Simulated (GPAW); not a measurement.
# Neighbours in PbTe, shell by shell

Altaite (PbTe), cubic, space group Fm3̄m (No. 225); a = 6.556 Å. Cell and atoms were relaxed with PBE in GPAW.

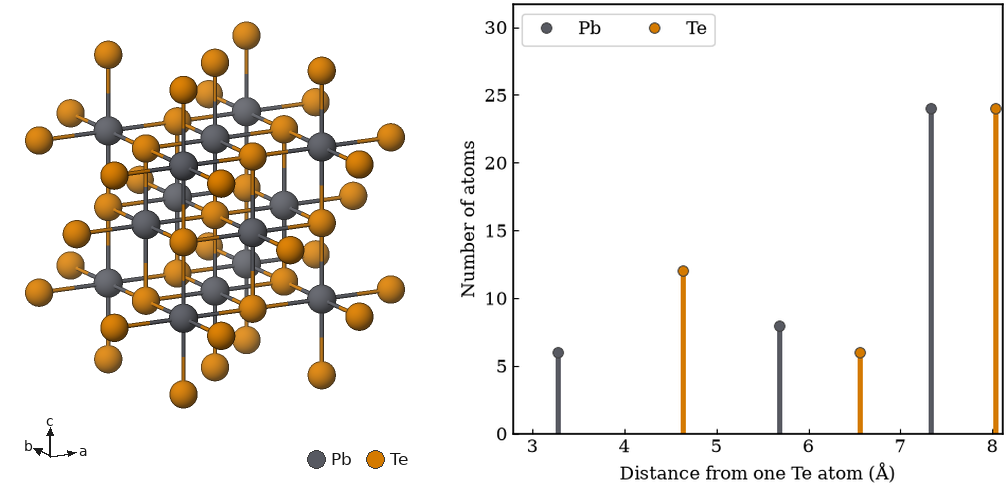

Counting outward from one Te, the atoms come in shells: 6 Pb at 3.28 Å, 12 Te at 4.64 Å, 8 Pb at 5.68 Å and 6 Te at 6.56 Å. These are the distances at which a pair distribution function of the crystal peaks. The nearest other Te atoms lie 4.64 Å away, 1.41 times as far as the first shell.

| distance (Å) | element | atoms |
| --- | --- | --- |
| 3.278 | Pb | 6 |
| 4.635 | Te | 12 |
| 5.677 | Pb | 8 |
| 6.556 | Te | 6 |
| 7.329 | Pb | 24 |
| 8.029 | Te | 24 |

The relaxed cell's volume is 4.8 % larger than the measured one.

Run time: 28 s on 4 MPI ranks of Arm Neoverse V2, shared host (GPAW, relaxation, PBE, TePb, 2 atoms, k-mesh 9×9×9, cutoff 700 eV).
